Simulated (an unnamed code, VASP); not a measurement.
# Cu in two plane-wave programs

One calculation is typed for both programs; each brings its own data sets and cutoff. How far apart do they land?

Main program and level: unnamed code; plane waves, with VASP 6.6.1 beside it; zone-centre phonons at LDA.

## (1) Starting point

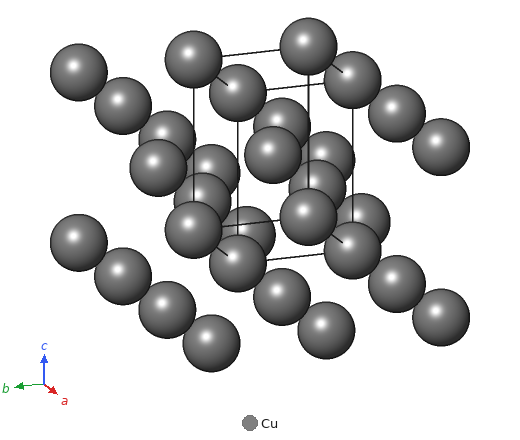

The cell as given, from a free direction (copper grey). 3×2×1 cells are drawn. Some periodic images of atoms are drawn too.

## (2) VASP: zone-centre phonons, LDA

Second derivatives magnify differences that forces hide, and they need a tight electronic threshold.

Lines of VASP's logs that name or quote its potential files are left out.

Input file INCAR:

```
SYSTEM = Cu
PREC = Accurate
ENCUT = 500
EDIFF = 1E-08
NELM = 100
ISMEAR = 1
SIGMA = 0.15
LREAL = .FALSE.
ALGO = Normal
GGA = CA
NBANDS = 17
LASPH = .TRUE.
LORBIT = 11
LWAVE = .FALSE.
LCHARG = .FALSE.
KPAR = 4
IBRION = 8
ISIF = 2
```

Input file POSCAR:

```
Cu
1.0
    2.4659440466      0.0000000000      0.0000000000
    0.0000000000      2.4659440466      0.0000000000
    0.0000000000      0.0000000000      3.5696183210
Cu
2
Direct
    0.0000000000      0.0000000000      0.0000000000
    0.5000000000      0.5000000000      0.5000000000
```

Input file KPOINTS:

```
Automatic mesh
0
Gamma
20 20 14
0 0 0
```

PAW data sets: Cu (LDA family, release 64).

Command:

```
$ mpirun -np 4 vasp_std
```

Numbers of over 12 decimals in the logs are rounded to 6 here.

What it wrote:

```text
[banner, memory and clock lines left out]
running    4 mpi-ranks, on    1 nodes
 distrk:  each k-point on    1 cores,    4 groups
 distr:  one band on    1 cores,    1 groups

 POSCAR found type information on POSCAR Cu
 POSCAR found :  1 types and       2 ions
 LDA part: xc-table for (Slater(with rela. corr.)+CA(PZ))
 , standard interpolation
 POSCAR, INCAR and KPOINTS ok, starting setup
 FFT: planning ... GRIDC
 FFT: planning ... GRID_SOFT
 FFT: planning ... GRID
 WAVECAR not read
 entering main loop
       N       E                     dE             d eps       ncg     rms          rms(c)
DAV:   1     0.116844135137E+03    0.11684E+03   -0.10491E+04 19656   0.234E+03
DAV:   2    -0.608462822011E+01   -0.12293E+03   -0.11726E+03 17978   0.296E+02
DAV:   3    -0.113991799288E+02   -0.53146E+01   -0.51926E+01 20871   0.882E+01
DAV:   4    -0.114500608636E+02   -0.50881E-01   -0.50853E-01 22149   0.885E+00
DAV:   5    -0.114507763594E+02   -0.71550E-03   -0.71548E-03 23611   0.897E-01    0.114E+01
DAV:   6    -0.101255242329E+02    0.13253E+01   -0.12682E+01 18958   0.107E+02    0.521E+00
DAV:   7    -0.944626805703E+01    0.67926E+00   -0.23342E+00 19349   0.429E+01    0.848E-01
DAV:   8    -0.941638051426E+01    0.29888E-01   -0.17083E-02 22148   0.184E+00    0.469E-01
DAV:   9    -0.941193594967E+01    0.44446E-02   -0.48367E-03 22947   0.208E+00    0.188E-02
DAV:  10    -0.941195933111E+01   -0.23381E-04   -0.17871E-04 21667   0.131E-01    0.651E-03
DAV:  11    -0.941196003761E+01   -0.70650E-06   -0.20584E-06 28715   0.239E-02    0.234E-03
DAV:  12    -0.941196004305E+01   -0.54360E-08   -0.29327E-07 25731   0.126E-02    0.493E-04
DAV:  13    -0.941196004024E+01    0.28072E-08   -0.23151E-09 12297   0.113E-03
   1 F= -.94119600E+01 E0= -.94118496E+01  d E =-.331172E-03
 Linear response reoptimize wavefunctions to high precision
DAV:   1    -0.941196004017E+01    0.76398E-10   -0.12742E-09 14397   0.479E-04
DAV:   2    -0.941196004020E+01   -0.34561E-10   -0.49414E-10 10376   0.339E-04
 Linear response DOF=           2
 Linear response progress:
  Degree of freedom:   1/  2
       N       E                     dE             d eps       ncg     rms          rms(c)
RMM:   1    -0.231070721858E+00   -0.23107E+00   -0.94214E-02 41866   0.507E+00
RMM:   2    -0.234482379000E+00   -0.34117E-02   -0.18926E-02 46856   0.187E+00    0.118E-01
RMM:   3    -0.234708964598E+00   -0.22659E-03   -0.13041E-03 52336   0.351E-01    0.785E-02
RMM:   4    -0.234711801022E+00   -0.28364E-05   -0.43953E-04 52081   0.189E-01    0.197E-02
RMM:   5    -0.234665020075E+00    0.46781E-04   -0.36665E-05 52630   0.515E-02    0.662E-03
RMM:   6    -0.234664548376E+00    0.47170E-06   -0.25099E-06 46625   0.203E-02    0.489E-03
RMM:   7    -0.234665839361E+00   -0.12910E-05   -0.60179E-07 46986   0.982E-03    0.782E-04
RMM:   8    -0.234661866226E+00    0.39731E-05   -0.27022E-07 56446   0.282E-03    0.344E-04
RMM:   9    -0.234660279818E+00    0.15864E-05   -0.26409E-08 54204   0.691E-04    0.165E-04
RMM:  10    -0.234658220526E+00    0.20593E-05   -0.60404E-08 56459   0.495E-04    0.662E-05
RMM:  11    -0.234658833907E+00   -0.61338E-06    0.16888E-09 55491   0.332E-04    0.179E-05
RMM:  12    -0.234658664633E+00    0.16927E-06   -0.28364E-08 58102   0.219E-04    0.261E-06
RMM:  13    -0.234658680629E+00   -0.15996E-07   -0.24063E-08 56891   0.209E-04    0.106E-06
RMM:  14    -0.234658679871E+00    0.75734E-09   -0.24538E-08 60454   0.200E-04    0.337E-07
 first order change of Fermi-energy   0.39337E-03
 force on displaced ion       1 direction 1 :  -3.780   0.000   0.000
 Linear response progress:
  Degree of freedom:   2/  2
       N       E                     dE             d eps       ncg     rms          rms(c)
RMM:   1    -0.246005019004E+00   -0.24601E+00   -0.10433E-01 22886   0.525E+00
RMM:   2    -0.246558002748E+00   -0.55298E-03   -0.16334E-02 24482   0.211E+00    0.121E-01
RMM:   3    -0.247428869105E+00   -0.87087E-03   -0.36240E-03 28839   0.538E-01    0.828E-02
RMM:   4    -0.247761871006E+00   -0.33300E-03   -0.28206E-04 28780   0.146E-01    0.868E-03
RMM:   5    -0.247805306155E+00   -0.43435E-04   -0.13162E-05 30440   0.324E-02    0.535E-03
RMM:   6    -0.247796576569E+00    0.87296E-05   -0.36711E-06 25254   0.116E-02    0.390E-03
RMM:   7    -0.247783673253E+00    0.12903E-04    0.17399E-06 25118   0.807E-03    0.691E-04
RMM:   8    -0.247781657816E+00    0.20154E-05    0.25066E-07 31238   0.316E-03    0.306E-04
RMM:   9    -0.247782115256E+00   -0.45744E-06    0.12249E-08 29908   0.958E-04    0.117E-04
RMM:  10    -0.247781386219E+00    0.72904E-06   -0.25402E-08 31503   0.490E-04    0.121E-04
RMM:  11    -0.247780129292E+00    0.12569E-05    0.24951E-08 29200   0.421E-04    0.337E-05
RMM:  12    -0.247780124045E+00    0.52471E-08    0.53764E-10 30930   0.262E-04    0.503E-06
 first order change of Fermi-energy   0.44423E-03
 force on displaced ion       1 direction 3 :   0.000  -0.000  -8.341
 Linear response finished
```

OUTCAR, selected parts (step 2):

```text
ion  position               nearest neighbor table
   1  0.000  0.000  0.000-   2 2.50   2 2.50   2 2.50   2 2.50   2 2.50   2 2.50   2 2.50   2 2.50

  LATTYP: Found a simple tetragonal cell.
 ALAT       =     2.4659440466
 C/A-ratio  =     1.4475666331

 Subroutine GETGRP returns: Found 16 space group operations
 (whereof 16 operations were pure point group operations)

The static configuration has the point symmetry D_4h.

 Found    528 irreducible k-points:

   k-points           NKPTS =    528   k-points in BZ     NKDIM =    528   number of bands    NBANDS=     17

   dimension x,y,z NGX =    18 NGY =   18 NGZ =   28
   dimension x,y,z NGXF=    36 NGYF=   36 NGZF=   56

   ENCUT  =  500.0 eV  36.75 Ry    6.06 a.u.   4.50  4.50  6.51*2*pi/ulx,y,z

   NELECT =      22.0000    total number of electrons

 k-points in reciprocal lattice and weights: Automatic mesh
   0.00000000  0.00000000  0.00000000       0.000
   0.05000000  0.00000000  0.00000000       0.001
   0.10000000  0.00000000  0.00000000       0.001
   0.15000000  0.00000000  0.00000000       0.001
   0.20000000  0.00000000  0.00000000       0.001
   0.25000000  0.00000000  0.00000000       0.001
   0.30000000  0.00000000  0.00000000       0.001
   0.35000000  0.00000000  0.00000000       0.001
   0.40000000  0.00000000  0.00000000       0.001
[...]
0.50000000  0.45000000  0.50000000       0.001
   0.50000000  0.50000000  0.50000000       0.000

 average (electrostatic) potential at core
       1 -63.6918       2 -63.6918

  Total        0.2817484      0.2817484     -0.0154033      0.0000000      0.0000000      0.0000000
  in kB       20.7961913     20.7961913     -1.1369392      0.0000000      0.0000000      0.0000000
  external PRESSURE =      13.4851478 kB  Pullay stress =       0.0000000 kB

  energy-cutoff  :      500.00
  volume of cell :       21.71
      direct lattice vectors                 reciprocal lattice vectors
     2.465944047  0.000000000  0.000000000     0.405524205  0.000000000  0.000000000
     0.000000000  2.465944047  0.000000000     0.000000000  0.405524205  0.000000000
     0.000000000  0.000000000  3.569618321     0.000000000  0.000000000  0.280141996

 POSITION                                       TOTAL-FORCE (eV/Angst)
 -----------------------------------------------------------------------------------
      0.00000      0.00000      0.00000         0.000000      0.000000      0.000000
      1.23297      1.23297      1.78481         0.000000     -0.000000      0.000000
 -----------------------------------------------------------------------------------
    total drift:                                0.000000     -0.000000     -0.000000

 Eigenvectors and eigenvalues of the dynamical matrix
 ----------------------------------------------------

   1 f  =    8.010032 THz    50.328514 2PiTHz  267.185902 cm-1    33.126815 meV
             X         Y         Z           dx          dy          dz
      0.000000  0.000000  0.000000    -0.000000    0.000000    0.707107
      1.232972  1.232972  1.784809     0.000000    0.000000   -0.707107

   2 f  =    5.391902 THz    33.878317 2PiTHz  179.854476 cm-1    22.299103 meV
             X         Y         Z           dx          dy          dz
      0.000000  0.000000  0.000000     0.162460   -0.688191    0.000000
      1.232972  1.232972  1.784809    -0.162460    0.688191    0.000000

   3 f  =    5.391902 THz    33.878317 2PiTHz  179.854476 cm-1    22.299103 meV
             X         Y         Z           dx          dy          dz
      0.000000  0.000000  0.000000     0.688191    0.162460    0.000000
      1.232972  1.232972  1.784809    -0.688191   -0.162460    0.000000

   4 f  =    0.000000 THz     0.000000 2PiTHz    0.000000 cm-1     0.000000 meV
             X         Y         Z           dx          dy          dz
      0.000000  0.000000  0.000000    -0.000000    0.000000    0.707107
      1.232972  1.232972  1.784809     0.000000    0.000000    0.707107

   5 f/i=    0.000000 THz     0.000000 2PiTHz    0.000001 cm-1     0.000000 meV
             X         Y         Z           dx          dy          dz
      0.000000  0.000000  0.000000     0.707107   -0.000000    0.000000
      1.232972  1.232972  1.784809     0.707107   -0.000000    0.000000

   6 f/i=    0.000000 THz     0.000000 2PiTHz    0.000002 cm-1     0.000000 meV
             X         Y         Z           dx          dy          dz
      0.000000  0.000000  0.000000     0.000000    0.707107   -0.000000
      1.232972  1.232972  1.784809     0.000000    0.707107    0.000000

 ELASTIC MODULI CONTR FROM IONIC RELAXATION (kBar)
 Direction    XX          YY          ZZ          XY          YZ          ZX
 --------------------------------------------------------------------------------
 XX           0.0000      0.0000      0.0000      0.0000      0.0000      0.0000
 YY           0.0000      0.0000      0.0000      0.0000      0.0000      0.0000
 ZZ           0.0000      0.0000      0.0000      0.0000      0.0000      0.0000
 XY           0.0000      0.0000      0.0000      0.0000      0.0000      0.0000
 YZ           0.0000      0.0000      0.0000      0.0000      0.0000      0.0000
 ZX           0.0000      0.0000      0.0000      0.0000      0.0000      0.0000
 --------------------------------------------------------------------------------
```

## (3) the unnamed code: zone-centre phonons, LDA

The unnamed code runs on its default PAW (the set named soft_2) files.

The same cell, functional (in two slightly different forms), mesh and smearing now go to the unnamed code, which takes its cutoff from its data sets.

Input file input.yaml:

```yaml
crystal:
  lattice:
    - [2.4659440466, 0.0, 0.0]
    - [0.0, 2.4659440466, 0.0]
    - [0.0, 0.0, 3.569618321]
  atoms:
    - { symbol: Cu, position: [0.0, 0.0, 0.0] }
    - { symbol: Cu, position: [0.5, 0.5, 0.5] }
hamiltonian:
  xc: lda
  pseudopotentials: { kind: paw }
kpoints:
  mp_grid: { grid: [20, 20, 14] }
scf:
  occupations: { method: methfessel_paxton, width: 0.15 }
phonons:
  method: dfpt
  qpoints: [[0, 0, 0]]
```

Command:

```
$ dft run input.yaml --threads 4 --pin off --max-ram 9216MiB --backend cpu --events-out ev --progress --plain --runs-dir out
```

What it wrote:

```text
zone centre: on kpoints.mp_grid the ground state, and the responses unless they are solved on pairs of k-points, stand on 968 of the mesh's 5600 k-points, reduced under 8 symmetry operations, with k and −k counted as one. Each operation leaves every solved displacement unchanged or reverses it
Engine: dft, aarch64-unknown-linux-gnu
Pseudopotentials: kind: paw
Pseudopotential: Cu, paw, valence charge 19, recommended cutoff 420 eV (normal), Cu.paw
Functional definition: SPW92
  exchange = slater_x
  correlation = pw_c
Crystal: 2 atoms, lattice volume = 21.706 Å³
Basis set: ecut = 420 eV, 411 PW (Γ), exchange–correlation on 36×36×48 points (8 copies of the dense FFT grid, shifted against one another)
Bands: 23, of which v1, the nominal top of the filled ones, is band 19 counted from 1 (18 counted from 0)
Symmetry: 32 space group operations
k-points: 968 of 5600 (irreducible under 8 space group operations)
Non-local potential: Cu, projectors of the file, l = 0: 3, l = 1: 2, l = 2: 3, l = 3: 1
PAW form: soft (Blöchl's): semilocal exchange-correlation on the pseudo side does not see the compensation charge
PAW frozen core: Cu, regenerated for the run's functional, and the local potential with it (the file was generated under x = pbe(κ = 0.804, μ = 0.219515), c = pbe(β = 0.066725))
PAW one-centre angular grid: Cu, 590 points (default); XC on 64 Gauss nodes
Initial density: superposition of atomic densities (neutral atoms: chi_scale 0, normalization atom), corrected by the library's trained network
Initial wavefunctions: pseudopotential atomic-orbital guess
Functional: x = slater, c = lda
SCF iter   1: F=—  HF=-13111.453344 eV  |F-HF|=—  |Δ(HF+E_count)|=         —  Δρ=2.29e-2  dr2=4.95e-2  ethr=1.77e-3  ⟨swp⟩=4.9  Hψ=81155  notcnv=0
preconditioner: auto → none  [metal: Δε(μ)=0.013 eV  Ē_g=11.394 eV  σ=0.150 eV  W_gap=0.07  n_scr=6 (ndim 8)  ℏωp=37.4 eV  f_vac=0.000  D(μ)=0.69/eV (n_scr^D=2)  sad-step TF]
SCF iter   2: F=—  HF=-13111.440332 eV  |F-HF|=—  |Δ(HF+E_count)|=   1.30e-2  S|Δr|=    0.00e0  Δρ=4.35e-3  dr2=1.42e-3  ethr=1.30e-4  ⟨swp⟩=2.1  Hψ=41417  notcnv=0  defer=115
SCF iter   3: F=—  HF=-13111.440063 eV  |F-HF|=—  |Δ(HF+E_count)|=   2.70e-4  S|Δr|=    0.00e0  Δρ=1.61e-3  dr2=1.76e-4  ethr=3.73e-6  ⟨swp⟩=1.0  Hψ=22162  notcnv=0  defer=115
SCF iter   4: F=—  HF=-13111.440001 eV  |F-HF|=—  |Δ(HF+E_count)|=   6.18e-5  S|Δr|=    0.00e0  Δρ=8.93e-5  dr2=7.94e-7  ethr=4.63e-7  ⟨swp⟩=1.1  Hψ=23538  notcnv=0  defer=115
SCF iter   5: F=—  HF=-13111.440001 eV  |F-HF|=—  |Δ(HF+E_count)|=   9.72e-8  S|Δr|=    0.00e0  Δρ=3.76e-6  dr2=1.12e-9  ethr=2.09e-9  ⟨swp⟩=2.0  Hψ=31771  notcnv=0  defer=115
SCF iter   6: F=—  HF=-13111.440001 eV  |F-HF|=—  |Δ(HF+E_count)|=  2.71e-10  S|Δr|=    0.00e0  Δρ=3.69e-7  dr2=1.06e-11  ethr=2.96e-12  ⟨swp⟩=2.0  Hψ=40555  notcnv=0  defer=115
SCF iter   7: F=-13111.440001 eV  HF=-13111.440001 eV  |F-HF|=0.00e0  |Δ(HF+E_count)|=  7.28e-12  S|Δr|=    0.00e0  Δρ=7.89e-9  dr2=3.33e-15  ethr=1.00e-12  ⟨swp⟩=5.2  Hψ=88338  notcnv=0
SCF 1 converged in 7 iterations: F = -13111.440001 eV  dr2 = 3.33e-15
  greatest PAW one-centre occupation: 1.000 electrons in one spin orbital (limit 2), on the Cu atom at site 1 (counted from 0), in its partial waves of l = 0
DFPT response loops at Γ: preconditioner auto → Kerker (q_TF=auto, 2.995 Å⁻¹) (partly filled bands, converged f_vac=0.000); β = 1.00, the filter's whole step (`scf.mixing.beta` (0.50) is not read by the response loops under this deck's `scf.mixing.preconditioner`; to damp them name `kerker` or `kerker_dos`, under which they read `scf.mixing.beta`, and type it under 1.00, their step now; both keys bind the ground state too); Broyden in place of MSR1
SCF converged after 7 iterations
Stability not checked: this state was not tested for a lower state beside it, because cold or Methfessel-Paxton smearing, or corrected tetrahedra, fill the levels in a way that the test cannot read (fill_not_monotonic; see scf.lower_state_search)
Free energy (F): -13111.440001 eV
Harris-Foulkes:  -13111.440001 eV  (|F-HF|=0.00e0)
Internal energy: -13111.439628 eV  (E = F + TS)
E sigma→0 (E₀):  -13111.439907 eV
Entropy (-TS):   -0.000373 eV (-0.186 meV/atom)
Fermi energy:    18.242302 eV
--- Per-component energies (eV) ---
  E_band       = -665.102609
  E_kinetic    = 603.282741
  E_local      = -7791.926272  (includes V_loc(G=0)·N_el)
  E_nonlocal   = 786.680508
  E_hartree    = 3435.312632
  E_xc         = -179.903392
  E_vxc        = -233.350045  (∫ρ·V_xc dr)
  E_paw        = -3184.557090  (= ΣΔE_a)
  E_vpaw       = -900.415244  (= ΣTr[D̂ρ^β])
  E_aug_tail   = 0.000435  (compensation charges beyond the density's cutoff)
  E_ewald      = -6781.228510
  E_core_change = 0.899320  (= ΣΔE_core)
  E_smearing   = -0.000373  (= −TS)
  E_closure    = -0.000000  (closes the sum)
  Σ components = -13111.440001   (vs F -13111.440001, Δ=0.00e0)
--- Band table (eV; the first three rows and the last of 968) ---
  k-point 0: bands = [... 15 lower, 15.9421, 16.5240, 16.6878, 16.6878, 19.2534, 25.5077, 32.2161, 32.2161]
  k-point 1: bands = [... 15 lower, 15.9493, 16.5165, 16.6592, 16.6592, 18.8869, 25.9981, 32.3111, 32.3111]
  k-point 2: bands = [... 15 lower, 15.9703, 16.4945, 16.5763, 16.5763, 18.0393, 27.2248, 32.5929, 32.5929]
  k-point 967: bands = [... 15 lower, 15.8126, 16.7429, 16.7429, 24.7407, 24.7407, 24.7407, 24.7407, 27.1533]
--- Phonons (Γ-DFPT): 2 representative perturbations + reference, on 968 of 5600 k-points (Σ response iterations 8) ---
  k mesh reduced under 8 symmetry operations, with k and −k counted as one. Each operation leaves every solved displacement unchanged or reverses it
  ASR residual: 1.630e-5 → 0.000e0 eV/Å²; symmetrization residual: 7.958e-13 eV/Å²
  ASR residual per site (eV/Å²): 1.63e-5 1.63e-5
  Γ frequencies (cm⁻¹): 0.00 0.00 0.00 180.41 180.41 266.51
  non-analytic LO–TO correction: not included (Born effective charges unavailable; polar crystals: no LO–TO splitting at Γ)
--- Phonons (arbitrary-q DFPT): 1 explicit q-point ---
  q = [0, 0, 0] (of the zone-centre solve; hermiticity 2.09e-14, symmetrization 9.60e-14): -0.00 0.00 0.00 180.41 180.41 266.51
  sum rule: each row above includes the acoustic sum rule's correction from the zone centre's row sums; it moved no ω² by more than (0.26 cm⁻¹)²
```

The job ended after 45 s (4 threads of Arm Neoverse V1, shared host; peak memory 1.7 GiB).

## (4) Differences

Known differences besides the PAW data sets themselves: the two LDA forms differ slightly; the data sets hold 38 valence electrons in the unnamed code (default PAW (the set named soft_2) files) and 22 in VASP; the cutoff is 420 eV in the unnamed code and 500 eV in VASP; the unnamed code makes its cores anew for this functional, VASP keeps those of its LDA data sets. Total energies have different zeros and are not compared.

Both answers:

| quantity | unnamed code | VASP | difference |
| --- | --- | --- | --- |
| mode 4 to 5 (cm⁻¹) | 180.4 | 179.9 | +0.31 % |
| mode 6 (cm⁻¹) | 266.5 | 267.2 | -0.25 % |

## (5) What moves the difference

An all-electron run, which needs no data sets, serves as referee.

| run | difference in mode 4 to 5 (%) |
| --- | --- |
| as above | 0.31 |
| unnamed code's all-electron LAPW method | 0.36 |

The further unnamed-code run took 3.3 min on 4 threads of Arm Neoverse V1, shared host.

## (6) What came out

```json
{"difference in mode 4 to 5 (zone-centre phonons, LDA)": "0.31 %"}
```

What this shows: The difference in mode 4 to 5 is 0.31 % (zone-centre phonons, LDA), within the 3 % picked in this series as the mark of a large difference. For zone-centre phonons, LDA: no further run halves the difference in mode 4 to 5; only the unnamed code's side was varied. The all-electron run, which needs no data set, lies 0.36 % from VASP and 0.056 % from the unnamed code's PAW result, so it sides with the unnamed code. Differences of this kind measure data sets and numerical settings, not the functional's error against experiment.

[Lines on the potential files, build, host, timing and source positions are cut from VASP's logs without a mark.]

[Logs are printed without paths, hosts, clocks, repeated set-up lines and the standing remarks that a program may print on its own settings, such as how far it seeks lower states.]

[Hosts, paths, dates, database ids (printed as entryN), source tags and the programs' standing remarks are cut or masked in the printed files.]
